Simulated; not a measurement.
**Mo3CS6O: geometry relaxation (part 1 of 3)**

Mo3CS6O (slab, 11 atoms in the cell), computed with DFT PBE+D3(BJ), scalar-relativistic, plane waves, PAW, no spin polarisation.

The structure derives from an entry of the Crystallography Open Database. The input holds or restrains some coordinates. Forces given for the steps count only the free coordinates. It belongs to a series of runs on one base structure; here: CO put at a hollow S-S-S site.

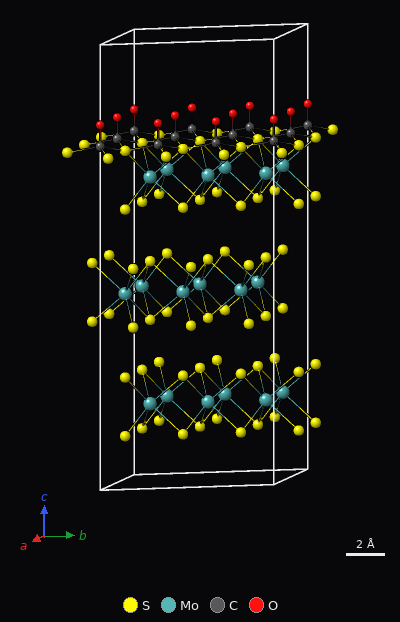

*The input geometry (ball-and-stick view of the 2 × 3 repeat of the cell, with the vacuum cut short, seen slightly off an axis; bonded neighbours outside the cell are drawn too). An atom can appear more than once, as a periodic image.*

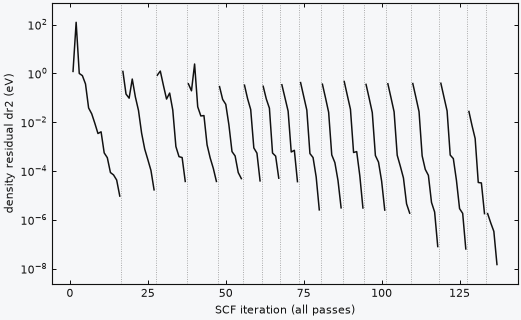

*Convergence of the self-consistent field: density residual dr2 against the SCF iteration. The dotted lines part the SCF passes of the relaxation: geometry steps, rejected trials and re-solves on a re-selected basis.*

The 17 passes take 4 to 16 iterations each, 137 in all.

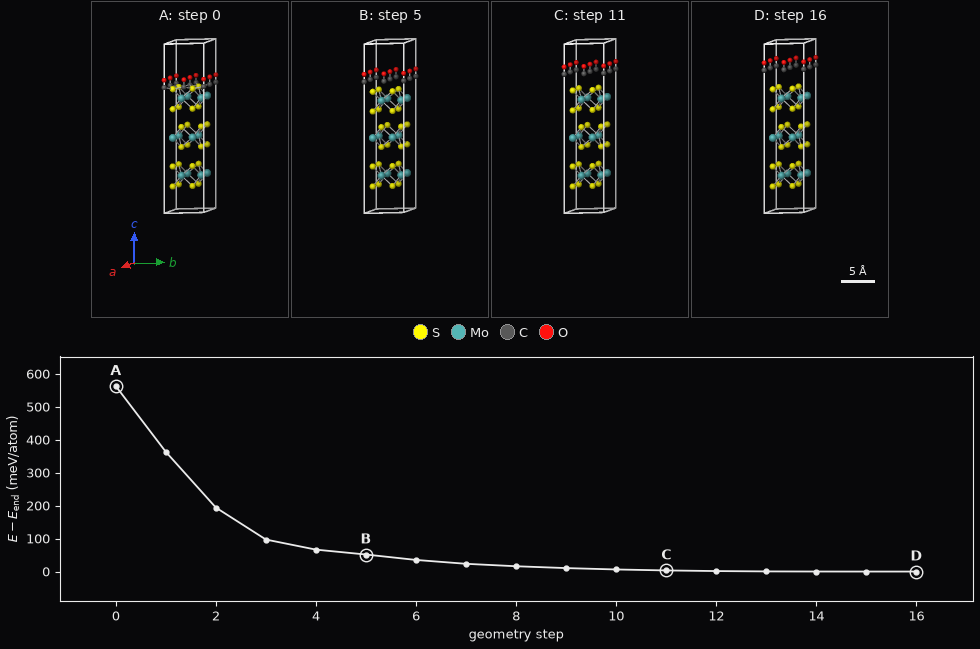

*Frames of the restrained relaxation (ball-and-stick view of the 2 × 2 repeat of the cell, with the vacuum cut short, seen slightly off an axis) above the curves, on which the letters mark them (the first geometry is step 0 here and step 1 in the log).*

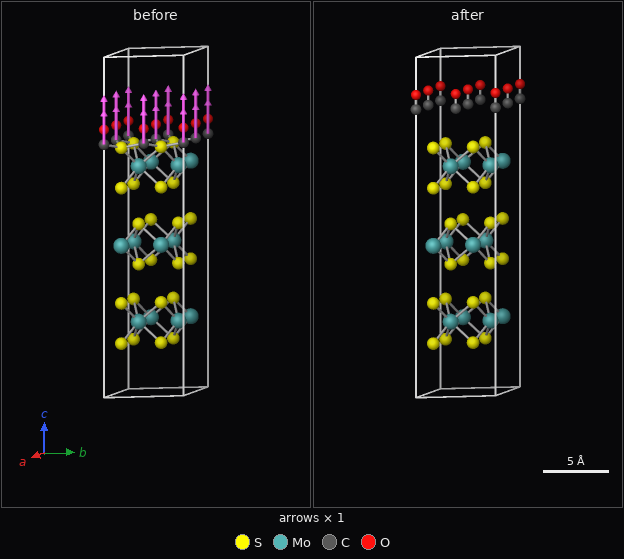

*Before (left) and after (right) the restrained relaxation, at one scale (ball-and-stick view of the 2 × 2 repeat of the cell, with the vacuum cut short, seen slightly off an axis). The pink arrows give the displacements, at true length.*

The largest move is that of C10, 2.72 Å. Largest moves by element: C 2.72 Å, O 2.71 Å, S 0.01 Å, Mo 0.01 Å. The cell doesn't change. Distances before and after: S9–C10 1.862 → 3.625 Å, C10–O11 1.150 → 1.136 Å. Bonds break: S9–C10 (1.86 → 3.62 Å). The energy falls by 563 meV per atom in 16 geometry steps. The largest force component goes from 8.7 to 0.014 eV/Å. (Atoms are counted from 1 in the order of the input.)

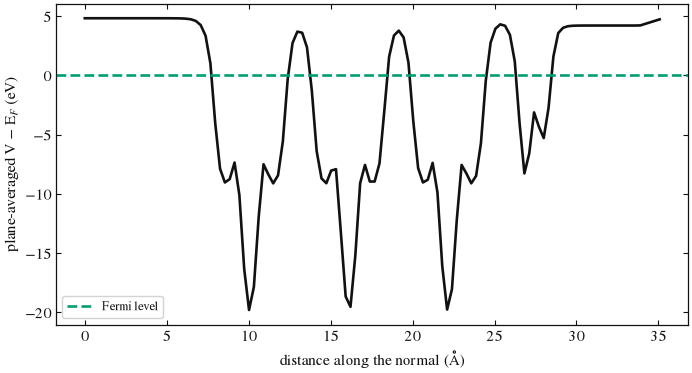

*Plane average of the electrostatic potential energy of an electron across the cell, from the Fermi level.*

The vacuum level lies 4.21 eV above the Fermi level on the upper side and 4.82 eV on the lower.

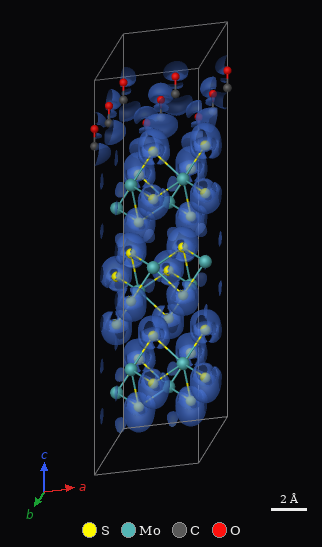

*Isosurface of the electron localisation function at 0.8 (blue), seen at an oblique angle. Only the valence region is drawn (cores and ρ < 0.01 e/Å³ removed). Sticks mark near contacts.*

Along the contacts the grid gives the following. C–O (1.14 Å): the ELF peaks at about 0.85 between the atoms (inside overlapping PAW spheres, so only a guide) (a multiple bond by its length, whose ELF region spreads away from the axis). Mo–S (2.40 Å): the ELF is about 0.45 at the midpoint. The fields are those of the smooth PAW valence density.

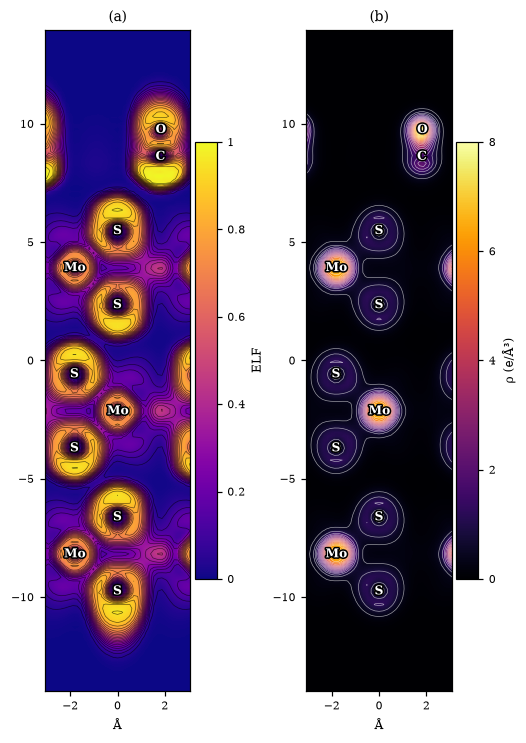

*(a) ELF; (b) valence charge density (pseudo) on the (110) plane of the calculation cell, a cut from vacuum to vacuum.*

The section cuts through S, Mo, C and O sites. C–O (1.14 Å): the density is about 4.2 e/Å³ at the midpoint; the ELF peaks at about 0.85 between the atoms (inside overlapping PAW spheres, so only a guide) (a double or triple bond). Mo–S (2.40 Å): ρ at the midpoint is about 0.61 e/Å³; the ELF is about 0.45 at the midpoint. The density dies away to nearly zero in the vacuum. The strong features right at Mo lie inside the PAW spheres (semicore, d or f shells) and say nothing about bonding.

The input and output of the run follow.

**Input file**
```yaml
crystal:
  lattice:
    - [3.1493511224, 0.0, 0.0]
    - [-1.5746755612, 2.7274180774, 0.0]
    - [0.0, 0.0, 35.3724872127]
  atoms:
    - { symbol: S, position: [0.6666666667, 0.3333333333, 0.2402997547] }
    - { symbol: Mo, position: [0.3333333333, 0.6666666667, 0.2845676811] }
    - { symbol: S, position: [0.6666666667, 0.3333333333, 0.3288356075] }
    - { symbol: S, position: [0.3333333333, 0.6666666667, 0.4112059426] }
    - { symbol: Mo, position: [0.6666666667, 0.3333333333, 0.4554706351] }
    - { symbol: S, position: [0.3333333333, 0.6666666667, 0.4997353172] }
    - { symbol: S, position: [0.6666666667, 0.3333333333, 0.5825275302] }
    - { symbol: Mo, position: [0.3333333333, 0.6666666667, 0.6268328784] }
    - { symbol: S, position: [0.6666666667, 0.3333333333, 0.6711926134] }
    - { symbol: C, position: [0.0, 0.0, 0.6825008372] }
    - { symbol: O, position: [0.0, 0.0, 0.7150119805] }
basis:
  ecutwfc: 420
kpoints:
  mp_grid: { grid: [9, 9, 1] }
hamiltonian:
  xc: pbe
  dispersion: d3bj
scf:
  occupations: { method: gaussian, width: 0.05 }
output:
  forces: true
  eigenvalues: true
  write_density: true
  write_potential: true
  elf: true
  volumetric_format: npy
relax:
  adjacent_minimum: "off"
  f_tol: 0.03
  max_steps: 70
  constraints: [{ sites: [0, 1, 2, 3] }]
efield:
  axis: 3
  dipole_correction: true
  ramp_width: 0.04
```

Command:
```bash
dft run input.yaml --threads 2 --pin off --max-ram 5120MiB --backend cpu --events-out ev --progress --plain --runs-dir out
```

**The program's output**
```
Engine: dft, x86_64-unknown-linux-gnu
Pseudopotentials: kind: paw
Pseudopotential: S, paw, valence charge 6, recommended cutoff 420 eV (normal), S.paw
Pseudopotential: Mo, paw, valence charge 14, recommended cutoff 420 eV (normal), Mo.paw
Pseudopotential: C, paw, valence charge 4, recommended cutoff 420 eV (normal), C.paw
Pseudopotential: O, paw, valence charge 6, recommended cutoff 420 eV (normal), O.paw
Functional definition: PBE
  parameter kappa = 0.804
  parameter beta = 0.06672455060314922
  exchange = pbe_x(kappa = kappa, mu = beta*pi^2/3)
  correlation = pbe_c(beta = beta)
Crystal: 11 atoms, lattice volume = 303.835 Å³
Basis set: ecut = 420 eV, 5903 PW (Γ), exchange–correlation on 48×48×480 points (8 copies of the dense FFT grid, shifted against one another)
Bands: 55, of which v1, the nominal top of the filled ones, is band 44 counted from 1 (43 counted from 0)
Symmetry: 6 space group operations
Space group: P3m1 (ITA 156), of the structure as read, at distance tolerance 6.7e-5 Å
k-points: 12 of 81 (time reversal used)
Non-local potential: S, projectors of the file, l = 0: 2, l = 1: 2, l = 2: 2
Non-local potential: Mo, projectors of the file, l = 0: 3, l = 1: 2, l = 2: 2, l = 3: 1
Non-local potential: C, projectors of the file, l = 0: 2, l = 1: 2, l = 2: 1
Non-local potential: O, projectors of the file, l = 0: 2, l = 1: 2, l = 2: 1
PAW form: soft (Blöchl's): semilocal exchange-correlation on the pseudo side does not see the compensation charge
PAW one-centre angular grid: S, 110 points (default); XC on 64 Gauss nodes
PAW one-centre angular grid: Mo, 590 points (default); XC on 64 Gauss nodes
PAW one-centre angular grid: C, 110 points (default); XC on 64 Gauss nodes
PAW one-centre angular grid: O, 110 points (default); XC on 64 Gauss nodes
Initial density: superposition of atomic densities (neutral atoms: chi_scale 0, normalization atom), corrected by the library's trained network
Initial wavefunctions: pseudopotential atomic-orbital guess
Functional: x = pbe(κ = 0.804, μ = 0.2195149727645171), c = pbe(β = 0.06672455060314922)
SCF iter   1: F=—  HF=-21102.435155 eV  |F-HF|=—  |Δ(HF+E_count)|=         —  Δρ=9.75e-3  dr2=1.20e0  ethr=1.77e-3  p=-0.055 e·Å  D=-3.29e-2 V/Å  ΔV_dip=1.17 eV  dr2_dipole=6.78e-2  V_vac-E_F(+/−)=6.21/5.05 eV  ⟨swp⟩=9.6  Hψ=3646  notcnv=0  defer=1
efield: sawtooth ramp at fractional position 0.9577 (placed from the atoms, in the widest stretch of the axis that holds none; the zero of the levels goes with the place), width 0.0400; the density the first Hamiltonian is built on has a dipole p = -0.055 e·Å; the dipole correction subtracts the counter field D = -3.29e-2 V/Å, which shifts the + side's vacuum level by +1.17 eV against the − side's; the planar-averaged density in the ramp window peaks in size at 1.4e-5 e/Å³
preconditioner: auto → LDOS  [metal: Δε(μ)=0.034 eV  Ē_g=8.271 eV  σ=0.050 eV  W_gap=0.36  n_scr=24 (ndim 8)  ℏωp=16.8 eV  f_vac=0.453  D(μ)=4.04/eV (n_scr^D=16)  β→1.0]
SCF iter   2: F=—  HF=-21103.512562 eV  |F-HF|=—  |Δ(HF+E_count)|=    1.08e0  Δρ=2.69e-2  dr2=1.24e2  ethr=1.36e-3  p=0.070 e·Å  D=4.20e-2 V/Å  ΔV_dip=-1.48 eV  dr2_dipole=9.54e1  V_vac-E_F(+/−)=6.18/7.66 eV  ⟨swp⟩=2.8  Hψ=1010  notcnv=0  defer=57  recentre
SCF iter   3: F=—  HF=-21102.414808 eV  |F-HF|=—  |Δ(HF+E_count)|=    1.10e0  Δρ=8.93e-3  dr2=9.93e-1  ethr=1.36e-3  p=-0.058 e·Å  D=-3.45e-2 V/Å  ΔV_dip=1.22 eV  dr2_dipole=5.76e-2  V_vac-E_F(+/−)=6.26/5.04 eV  ⟨swp⟩=2.2  Hψ=1045  notcnv=0  defer=4
SCF iter   4: F=—  HF=-21102.401585 eV  |F-HF|=—  |Δ(HF+E_count)|=   1.32e-2  Δρ=8.03e-3  dr2=8.08e-1  ethr=1.13e-3  p=-0.060 e·Å  D=-3.59e-2 V/Å  ΔV_dip=1.27 eV  dr2_dipole=4.37e-2  V_vac-E_F(+/−)=6.30/5.03 eV  ⟨swp⟩=1.1  Hψ=772  notcnv=0  defer=4
SCF iter   5: F=—  HF=-21102.367542 eV  |F-HF|=—  |Δ(HF+E_count)|=   3.40e-2  Δρ=5.30e-3  dr2=3.70e-1  ethr=9.18e-4  p=-0.072 e·Å  D=-4.29e-2 V/Å  ΔV_dip=1.52 eV  dr2_dipole=1.48e-2  V_vac-E_F(+/−)=6.44/4.92 eV  ⟨swp⟩=1.5  Hψ=635  notcnv=0  defer=4
SCF iter   6: F=—  HF=-21102.345592 eV  |F-HF|=—  |Δ(HF+E_count)|=   2.20e-2  Δρ=2.32e-3  dr2=3.82e-2  ethr=4.21e-4  p=-0.088 e·Å  D=-5.24e-2 V/Å  ΔV_dip=1.86 eV  dr2_dipole=1.63e-6  V_vac-E_F(+/−)=6.65/4.80 eV  ⟨swp⟩=2.2  Hψ=1012  notcnv=0  defer=17
SCF iter   7: F=—  HF=-21102.343733 eV  |F-HF|=—  |Δ(HF+E_count)|=   1.86e-3  Δρ=1.68e-3  dr2=2.19e-2  ethr=4.34e-5  p=-0.093 e·Å  D=-5.56e-2 V/Å  ΔV_dip=1.96 eV  dr2_dipole=7.06e-5  V_vac-E_F(+/−)=6.63/4.66 eV  ⟨swp⟩=1.7  Hψ=862  notcnv=0  defer=30
SCF iter   8: F=—  HF=-21102.342308 eV  |F-HF|=—  |Δ(HF+E_count)|=   1.43e-3  Δρ=1.07e-3  dr2=8.96e-3  ethr=2.49e-5  p=-0.096 e·Å  D=-5.70e-2 V/Å  ΔV_dip=2.02 eV  dr2_dipole=1.34e-4  V_vac-E_F(+/−)=6.64/4.62 eV  ⟨swp⟩=2.0  Hψ=820  notcnv=0  defer=30
SCF iter   9: F=—  HF=-21102.341647 eV  |F-HF|=—  |Δ(HF+E_count)|=   6.61e-4  Δρ=6.72e-4  dr2=3.43e-3  ethr=1.02e-5  p=-0.099 e·Å  D=-5.92e-2 V/Å  ΔV_dip=2.09 eV  dr2_dipole=1.33e-3  V_vac-E_F(+/−)=6.66/4.56 eV  ⟨swp⟩=2.0  Hψ=814  notcnv=0  defer=30
SCF iter  10: F=—  HF=-21102.341754 eV  |F-HF|=—  |Δ(HF+E_count)|=   1.07e-4  Δρ=5.24e-4  dr2=4.02e-3  ethr=3.90e-6  p=-0.091 e·Å  D=-5.39e-2 V/Å  ΔV_dip=1.91 eV  dr2_dipole=1.95e-4  V_vac-E_F(+/−)=6.64/4.73 eV  ⟨swp⟩=2.0  Hψ=863  notcnv=0  defer=31
SCF iter  11: F=—  HF=-21102.341418 eV  |F-HF|=—  |Δ(HF+E_count)|=   3.36e-4  Δρ=3.14e-4  dr2=5.50e-4  ethr=3.90e-6  p=-0.094 e·Å  D=-5.57e-2 V/Å  ΔV_dip=1.97 eV  dr2_dipole=1.14e-4  V_vac-E_F(+/−)=6.64/4.67 eV  ⟨swp⟩=2.0  Hψ=818  notcnv=0  defer=31
SCF iter  12: F=—  HF=-21102.341375 eV  |F-HF|=—  |Δ(HF+E_count)|=   4.34e-5  Δρ=2.13e-4  dr2=3.50e-4  ethr=6.25e-7  p=-0.092 e·Å  D=-5.50e-2 V/Å  ΔV_dip=1.94 eV  dr2_dipole=1.98e-5  V_vac-E_F(+/−)=6.64/4.70 eV  ⟨swp⟩=2.2  Hψ=954  notcnv=0  defer=31
SCF iter  13: F=—  HF=-21102.341336 eV  |F-HF|=—  |Δ(HF+E_count)|=   3.84e-5  Δρ=1.30e-4  dr2=8.62e-5  ethr=3.98e-7  p=-0.092 e·Å  D=-5.46e-2 V/Å  ΔV_dip=1.93 eV  dr2_dipole=1.09e-6  V_vac-E_F(+/−)=6.64/4.71 eV  ⟨swp⟩=1.7  Hψ=765  notcnv=0  defer=32
SCF iter  14: F=—  HF=-21102.341331 eV  |F-HF|=—  |Δ(HF+E_count)|=   5.62e-6  Δρ=8.36e-5  dr2=6.88e-5  ethr=9.80e-8  p=-0.091 e·Å  D=-5.45e-2 V/Å  ΔV_dip=1.93 eV  dr2_dipole=4.48e-6  V_vac-E_F(+/−)=6.64/4.71 eV  ⟨swp⟩=2.0  Hψ=1007  notcnv=0  defer=32
SCF iter  15: F=—  HF=-21102.341330 eV  |F-HF|=—  |Δ(HF+E_count)|=   1.62e-7  Δρ=6.66e-5  dr2=4.25e-5  ethr=7.82e-8  p=-0.091 e·Å  D=-5.44e-2 V/Å  ΔV_dip=1.92 eV  dr2_dipole=2.88e-6  V_vac-E_F(+/−)=6.64/4.71 eV  ⟨swp⟩=2.2  Hψ=818  notcnv=0  defer=32
SCF iter  16: F=-21102.341325 eV  HF=-21102.341329 eV  |F-HF|=3.52e-6  |Δ(HF+E_count)|=   1.55e-6  Δρ=4.26e-5  dr2=9.33e-6  ethr=2.56e-8  p=-0.091 e·Å  D=-5.43e-2 V/Å  ΔV_dip=1.92 eV  dr2_dipole=1.28e-9  V_vac-E_F(+/−)=6.64/4.72 eV  ⟨swp⟩=19.9  Hψ=7132  notcnv=0
SCF 1 converged in 16 iterations: F = -21102.341325 eV  dr2 = 9.33e-6
  greatest PAW one-centre occupation: 0.998 electrons in one spin orbital (limit 2), on the Mo atom at site 7 (counted from 0), in its partial waves of l = 0
relax step   1: F+E_penalty+E_count = -21102.34132542 eV  Δ(F+E_penalty+E_count) = +0.000e0 eV  max|allowed force component| = 8.655e0 eV/Å  Δτ_max = 0.0000 Å  (16 SCF iters, dr2 threshold 2.25e-5 eV, accepted)
Initial density: handed on by an earlier stage of this run
Initial wavefunctions: those handed on with the density
iter 1 solved again at ethr=1.36e-3 eV; its pass at ethr=3.10e-3 eV (dr2=1.20e0 eV) is discarded
```

The PBE+D3(BJ) relaxation behind this (11 atoms in its input) took 2.1 min (wall time) on 2 threads of Intel Xeon 6975P-C (Granite Rapids), with a peak memory of 0.67 GiB. The host was shared with other jobs. The program was a development build.
